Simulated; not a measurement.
# SiO2 (P3_121): the host for defect calculations

Aim: the runs on the perfect crystal SiO2 (P3_121) that a defect calculation needs first.

Method: plane-wave PAW DFT, r2SCAN; single point of the host's primitive cell on a dense mesh; PAW set soft_1, in the first sound run; inputs show where later runs differ.

## (1) The structure

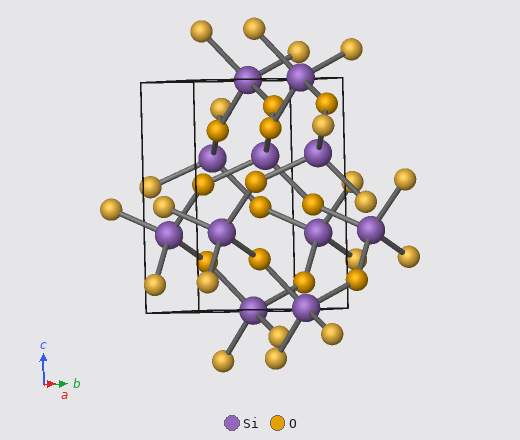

The cell as given, slightly off an axis (silicon purple, oxygen orange). 2×1×1 cells are drawn. Some periodic images of atoms are drawn too.

## (2) Primitive cell on a dense mesh

A dense mesh gives the host's converged energy, against which the supercell's sampling is tested.

Contents of dense/input.yaml:

```yaml
crystal:
  lattice:
    - [4.9949185982, 0.0, 0.0]
    - [-2.4974592991, 4.3257263958, 0.0]
    - [0.0, 0.0, 5.4977827844]
  atoms:
    - { symbol: Si, position: [0.5310287163, 0.5310287163, 0.0] }
    - { symbol: Si, position: [0.0, 0.4689712837, 0.6666666667] }
    - { symbol: Si, position: [0.4689712837, 0.0, 0.3333333333] }
    - { symbol: O, position: [0.2690380509, 0.413212997, 0.7845842363] }
    - { symbol: O, position: [0.586787003, 0.8558250538, 0.1179175696] }
    - { symbol: O, position: [0.1441749462, 0.7309619491, 0.4512509029] }
    - { symbol: O, position: [0.413212997, 0.2690380509, 0.2154157637] }
    - { symbol: O, position: [0.7309619491, 0.1441749462, 0.5487490971] }
    - { symbol: O, position: [0.8558250538, 0.586787003, 0.8820824304] }
basis:
  ecutwfc: 500
  xc_grid: 2
hamiltonian:
  xc: r2scan
  pseudopotentials: { kind: paw, paw: { folder: soft_1 } }
kpoints:
  mp_grid: { grid: [7, 7, 5] }
scf:
  occupations: { method: fermi_dirac, width: 0.01 }
  max_iter: 80
```

Run with:

```console
> dft run input.yaml --threads 4 --pin off --max-ram 7536MiB --backend cpu --events-out ev --progress --plain --runs-dir out
```

Numbers of over 12 decimals in the logs are rounded to 6 here.

Log:

```text
Engine: dft, aarch64-unknown-linux-gnu
Pseudopotentials: kind: paw
Pseudopotential: Si, paw, valence charge 4, recommended cutoff 500 eV (meta_gga), soft_1/Si.paw
Pseudopotential: O, paw, valence charge 6, recommended cutoff 500 eV (meta_gga), soft_1/O.paw
Functional definition: r2SCAN
  parameter k0 = 0.174
  parameter k1 = 0.065
  parameter a1 = 4.9479
  exchange = r2scan_x(k0 = k0, k1 = k1, a1 = a1)
  correlation = r2scan_c
Crystal: 9 atoms, lattice volume = 118.789 Å³
Basis set: ecut = 500 eV, 3015 PW (Γ), exchange–correlation on 80×80×90 points (8 copies of the dense FFT grid, shifted against one another)
Bands: 33, of which v1, the nominal top of the filled ones, is band 24 counted from 1 (23 counted from 0)
Symmetry: 6 space group operations
Space group: P3121 (ITA 152), of the structure as read, at distance tolerance 4.9e-5 Å
k-points: 32 of 245 (time reversal used)
Non-local potential: Si, projectors of the file, l = 0: 2, l = 1: 2, l = 2: 1
Non-local potential: O, projectors of the file, l = 0: 2, l = 1: 2, l = 2: 1
PAW form: soft (Blöchl's): semilocal exchange-correlation on the pseudo side does not see the compensation charge
PAW frozen core: Si, regenerated for the run's functional (the file was generated under x = pbe(κ = 0.804, μ = 0.219515), c = pbe(β = 0.066725))
PAW frozen core: O, regenerated for the run's functional (the file was generated under x = pbe(κ = 0.804, μ = 0.219515), c = pbe(β = 0.066725))
PAW one-centre angular grid: Si, 302 points (default); XC on 160 Gauss nodes
PAW one-centre angular grid: O, 302 points (default); XC on 160 Gauss nodes
Initial density: superposition of atomic densities (chi_scale 0.1, normalization cell, long waves kept (reshape's long-wave potential 0.01 eV rms))
Initial wavefunctions: pseudopotential atomic-orbital guess
Functional: x = r2scan, c = r2scan; τ floored in thin density (d = 2e-4 eV/Å³)
SCF iter   1: F=—  HF=-5343.523241 eV  |F-HF|=—  |Δ(HF+E_count)|=         —  Δρ=1.24e-1  dr2=1.69e1  dr2_τ=1.89e0  ethr=3.10e-3  ⟨swp⟩=7.1  Hψ=5547  notcnv=0
preconditioner: auto → Resta (q_TF=auto, 2.346 Å⁻¹)  ε∞=2.6  [insulator: Δε(μ)=7.390 eV  Ē_g=18.748 eV  σ=0.010 eV  W_gap=1.00  n_scr=22 (ndim 8)  ℏωp=23.6 eV  f_vac=0.009  D(μ)=0.00/eV (n_scr^D=0)  ε∞_Penn≈2.6]
SCF iter   2: F=—  HF=-5339.701231 eV  |F-HF|=—  |Δ(HF+E_count)|=    3.82e0  Δρ=4.31e-2  dr2=1.00e0  dr2_τ=3.63e-1  ethr=3.10e-3  ⟨swp⟩=3.7  Hψ=2643  notcnv=0  defer=75
SCF iter   3: F=—  HF=-5340.091369 eV  |F-HF|=—  |Δ(HF+E_count)|=   3.90e-1  Δρ=2.14e-2  dr2=2.93e-1  dr2_τ=2.14e-2  ethr=2.08e-3  ⟨swp⟩=2.8  Hψ=1255  notcnv=0  defer=43
automatic band count: iteration 3 solves 32 bands in place of 33: the levels show a gap, and the empty bands left out lie too high to hold charge; the band table lists the bands solved (type scf.n_extra_bands for more)
SCF iter   4: F=—  HF=-5340.160643 eV  |F-HF|=—  |Δ(HF+E_count)|=   6.93e-2  Δρ=1.57e-3  dr2=1.72e-3  dr2_τ=2.37e-4  ethr=6.11e-4  ⟨swp⟩=4.0  Hψ=2136  notcnv=0  defer=43
SCF iter   5: F=—  HF=-5340.162132 eV  |F-HF|=—  |Δ(HF+E_count)|=   1.49e-3  Δρ=2.27e-4  dr2=7.25e-5  dr2_τ=9.23e-6  ethr=3.58e-6  ⟨swp⟩=3.0  Hψ=1920  notcnv=0  defer=43
SCF iter   6: F=—  HF=-5340.162271 eV  |F-HF|=—  |Δ(HF+E_count)|=   1.38e-4  Δρ=6.83e-5  dr2=4.81e-6  dr2_τ=4.80e-7  ethr=1.51e-7  ⟨swp⟩=2.3  Hψ=1767  notcnv=0  defer=43
SCF iter   7: F=-5340.162273 eV  HF=-5340.162273 eV  |F-HF|=5.58e-8  |Δ(HF+E_count)|=   2.67e-6  Δρ=7.67e-6  dr2=8.02e-8  dr2_τ=6.32e-9  ethr=2.47e-10  ⟨swp⟩=2.4  Hψ=3432  notcnv=0
SCF 1 converged in 7 iterations: F = -5340.162273 eV  dr2 = 8.02e-8
  greatest PAW one-centre occupation: 0.866 electrons in one spin orbital (limit 2), on the O atom at site 8 (counted from 0), in its partial waves of l = 0
SCF converged after 7 iterations
Free energy (F): -5340.162273 eV
Harris-Foulkes:  -5340.162273 eV  (|F-HF|=5.58e-8)
Internal energy: -5340.162273 eV  (E = F + TS)
E sigma→0 (E₀):  -5340.162273 eV
Fermi energy:    4.765384 eV
--- Per-component energies (eV) ---
  E_band       = -256.932677
  E_kinetic    = 1166.707601
  E_local      = -2966.711314  (includes V_loc(G=0)·N_el)
  E_nonlocal   = 371.049494
  E_hartree    = 1089.917220
  E_xc         = -587.759266
  E_vxc        = -774.844452  (∫ρ·V_xc dr)
  E_paw        = -2548.851125  (= ΣΔE_a)
  E_vpaw       = -281.687284  (= ΣTr[D̂ρ^β])
  E_aug_tail   = 0.001712  (compensation charges beyond the density's cutoff)
  E_vtau       = 48.725446  (kinetic-family band-sum trace: ∫τ·v_τ [+ j·A + Jᵃ·Aᵃ] dr)
  E_ewald      = -1864.095649
  E_core_change = -0.420946  (= ΣΔE_core)
  E_smearing   = -0.000000  (= −TS)
  E_closure    = 0.000000  (closes the sum)
  Σ components = -5340.162273   (vs F -5340.162273, Δ=0.00e0)
```

The job ended after 4.8 s (4 threads of Arm Neoverse V1, shared host; peak memory 0.47 GiB).

The column dr2 measures how far the density is from self-consistency, as an energy; F and HF (Harris–Foulkes) agree once it is small.

## (3) Self-consistent run

This step: plane-wave PAW DFT, r2SCAN; single point of the defect-free supercell, a test of its k-points; PAW set soft_1.

System of this step: SiO2 (P3_121). The cell holds 72 atoms: 24 Si and 48 O. Its edges and angles: a = 9.990 Å, b = 9.990 Å, c = 10.996 Å, α = 90.0°, β = 90.0°, γ = 120.0°.

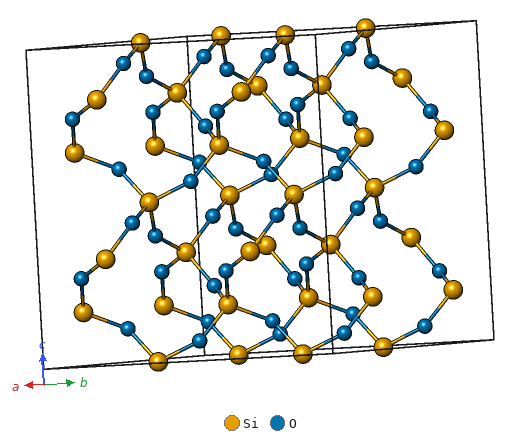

The cell of this step (silicon orange, oxygen blue). Some periodic images of atoms are drawn too.

Contents of pristine.sampling/input.yaml:

```yaml
crystal:
  lattice:
    - [9.9898371963, 0.0, 0.0]
    - [-4.9949185982, 8.6514527917, 0.0]
    - [0.0, 0.0, 10.9955655688]
  atoms:
    - { symbol: Si, position: [0.2655143582, 0.2655143582, 0.0] }
    - { symbol: Si, position: [0.0, 0.2344856418, 0.3333333334] }
    - { symbol: Si, position: [0.2344856418, 0.0, 0.1666666666] }
    - { symbol: O, position: [0.1345190254, 0.2066064985, 0.3922921182] }
    - { symbol: O, position: [0.2933935015, 0.4279125269, 0.0589587848] }
    - { symbol: O, position: [0.0720874731, 0.3654809746, 0.2256254514] }
    - { symbol: O, position: [0.2066064985, 0.1345190254, 0.1077078818] }
    - { symbol: O, position: [0.3654809746, 0.0720874731, 0.2743745486] }
    - { symbol: O, position: [0.4279125269, 0.2933935015, 0.4410412152] }
    - { symbol: Si, position: [0.2655143582, 0.2655143582, 0.5] }
    - { symbol: Si, position: [0.0, 0.2344856418, 0.8333333333] }
    - { symbol: Si, position: [0.2344856418, 0.0, 0.6666666666] }
    - { symbol: O, position: [0.1345190254, 0.2066064985, 0.8922921182] }
    - { symbol: O, position: [0.2933935015, 0.4279125269, 0.5589587848] }
    - { symbol: O, position: [0.0720874731, 0.3654809746, 0.7256254514] }
    - { symbol: O, position: [0.2066064985, 0.1345190254, 0.6077078818] }
    - { symbol: O, position: [0.3654809746, 0.0720874731, 0.7743745486] }
    - { symbol: O, position: [0.4279125269, 0.2933935015, 0.9410412152] }
    - { symbol: Si, position: [0.2655143582, 0.7655143582, 0.0] }
    - { symbol: Si, position: [0.0, 0.7344856418, 0.3333333334] }
    - { symbol: Si, position: [0.2344856418, 0.5, 0.1666666666] }
    - { symbol: O, position: [0.1345190254, 0.7066064985, 0.3922921182] }
    - { symbol: O, position: [0.2933935015, 0.9279125269, 0.0589587848] }
    - { symbol: O, position: [0.0720874731, 0.8654809746, 0.2256254514] }
    - { symbol: O, position: [0.2066064985, 0.6345190254, 0.1077078818] }
    - { symbol: O, position: [0.3654809746, 0.5720874731, 0.2743745486] }
    - { symbol: O, position: [0.4279125269, 0.7933935015, 0.4410412152] }
    - { symbol: Si, position: [0.2655143582, 0.7655143582, 0.5] }
    - { symbol: Si, position: [0.0, 0.7344856418, 0.8333333333] }
    - { symbol: Si, position: [0.2344856418, 0.5, 0.6666666666] }
    - { symbol: O, position: [0.1345190254, 0.7066064985, 0.8922921182] }
    - { symbol: O, position: [0.2933935015, 0.9279125269, 0.5589587848] }
    - { symbol: O, position: [0.0720874731, 0.8654809746, 0.7256254514] }
    - { symbol: O, position: [0.2066064985, 0.6345190254, 0.6077078818] }
    - { symbol: O, position: [0.3654809746, 0.5720874731, 0.7743745486] }
    - { symbol: O, position: [0.4279125269, 0.7933935015, 0.9410412152] }
    - { symbol: Si, position: [0.7655143582, 0.2655143582, 0.0] }
    - { symbol: Si, position: [0.5, 0.2344856418, 0.3333333334] }
    - { symbol: Si, position: [0.7344856418, 0.0, 0.1666666666] }
    - { symbol: O, position: [0.6345190254, 0.2066064985, 0.3922921182] }
    - { symbol: O, position: [0.7933935015, 0.4279125269, 0.0589587848] }
    - { symbol: O, position: [0.5720874731, 0.3654809746, 0.2256254514] }
    - { symbol: O, position: [0.7066064985, 0.1345190254, 0.1077078818] }
    - { symbol: O, position: [0.8654809746, 0.0720874731, 0.2743745486] }
    - { symbol: O, position: [0.9279125269, 0.2933935015, 0.4410412152] }
    - { symbol: Si, position: [0.7655143582, 0.2655143582, 0.5] }
    - { symbol: Si, position: [0.5, 0.2344856418, 0.8333333333] }
    - { symbol: Si, position: [0.7344856418, 0.0, 0.6666666666] }
    - { symbol: O, position: [0.6345190254, 0.2066064985, 0.8922921182] }
    - { symbol: O, position: [0.7933935015, 0.4279125269, 0.5589587848] }
    - { symbol: O, position: [0.5720874731, 0.3654809746, 0.7256254514] }
    - { symbol: O, position: [0.7066064985, 0.1345190254, 0.6077078818] }
    - { symbol: O, position: [0.8654809746, 0.0720874731, 0.7743745486] }
    - { symbol: O, position: [0.9279125269, 0.2933935015, 0.9410412152] }
    - { symbol: Si, position: [0.7655143582, 0.7655143582, 0.0] }
    - { symbol: Si, position: [0.5, 0.7344856418, 0.3333333334] }
    - { symbol: Si, position: [0.7344856418, 0.5, 0.1666666666] }
    - { symbol: O, position: [0.6345190254, 0.7066064985, 0.3922921182] }
    - { symbol: O, position: [0.7933935015, 0.9279125269, 0.0589587848] }
    - { symbol: O, position: [0.5720874731, 0.8654809746, 0.2256254514] }
    - { symbol: O, position: [0.7066064985, 0.6345190254, 0.1077078818] }
    - { symbol: O, position: [0.8654809746, 0.5720874731, 0.2743745486] }
    - { symbol: O, position: [0.9279125269, 0.7933935015, 0.4410412152] }
    - { symbol: Si, position: [0.7655143582, 0.7655143582, 0.5] }
    - { symbol: Si, position: [0.5, 0.7344856418, 0.8333333333] }
    - { symbol: Si, position: [0.7344856418, 0.5, 0.6666666666] }
    - { symbol: O, position: [0.6345190254, 0.7066064985, 0.8922921182] }
    - { symbol: O, position: [0.7933935015, 0.9279125269, 0.5589587848] }
    - { symbol: O, position: [0.5720874731, 0.8654809746, 0.7256254514] }
    - { symbol: O, position: [0.7066064985, 0.6345190254, 0.6077078818] }
    - { symbol: O, position: [0.8654809746, 0.5720874731, 0.7743745486] }
    - { symbol: O, position: [0.9279125269, 0.7933935015, 0.9410412152] }
basis:
  ecutwfc: 500
  xc_grid: 2
hamiltonian:
  xc: r2scan
  pseudopotentials: { kind: paw, paw: { folder: soft_1 } }
kpoints:
  mp_grid: { grid: [1, 1, 1], shift: [0.25, 0.25, 0.25] }
scf:
  occupations: { method: fermi_dirac, width: 0.01 }
  max_iter: 80
```

Log:

```text
[...]
Crystal: 72 atoms, lattice volume = 950.309 Å³
Basis set: ecut = 500 eV, 24077 PW (Γ), exchange–correlation on 150×150×162 points (8 copies of the dense FFT grid, shifted against one another)
Bands: 264, of which v1, the nominal top of the filled ones, is band 192 counted from 1 (191 counted from 0)
Symmetry: 8 space group operations
k-points: 1
[...]
SCF iter   1: F=—  HF=-42748.193805 eV  |F-HF|=—  |Δ(HF+E_count)|=         —  Δρ=1.24e-1  dr2=1.35e2  dr2_τ=1.51e1  ethr=3.10e-3  ⟨swp⟩=6.0  Hψ=1174  notcnv=0  defer=35
[...]
SCF iter   9: F=-42721.312104 eV  HF=-42721.312104 eV  |F-HF|=8.11e-9  |Δ(HF+E_count)|=   2.56e-7  Δρ=2.85e-6  dr2=5.82e-8  dr2_τ=2.68e-9  ethr=2.47e-10  ⟨swp⟩=3.0  Hψ=562  notcnv=0
SCF 1 converged in 9 iterations: F = -42721.312104 eV  dr2 = 5.82e-8
[...]
SCF converged after 9 iterations
Free energy (F): -42721.312104 eV
[...]
Internal energy: -42721.312104 eV  (E = F + TS)
E sigma→0 (E₀):  -42721.312104 eV
Fermi energy:    5.145166 eV
[...]
```

It took 17 s on 4 threads; peak memory 2 GiB; 65 s of CPU time.

This step gave:

```
energy over dense mesh : -1.93e-4 eV/atom
```

(Continued in part 2 of 3.)

[Logs are printed without paths, hosts, clocks, repeated set-up lines and the standing remarks that a program may print on its own settings, such as how far it seeks lower states.]

[Hosts, paths, dates, database ids (printed as entryN), source tags and the programs' standing remarks are cut or masked in the printed files.]

[Runs of the host that timed out are not shown.]

[For some hosts the program warned that the k-mesh of the response run may be too coarse for force constants and the static dielectric constant; such warnings are not always shown.]
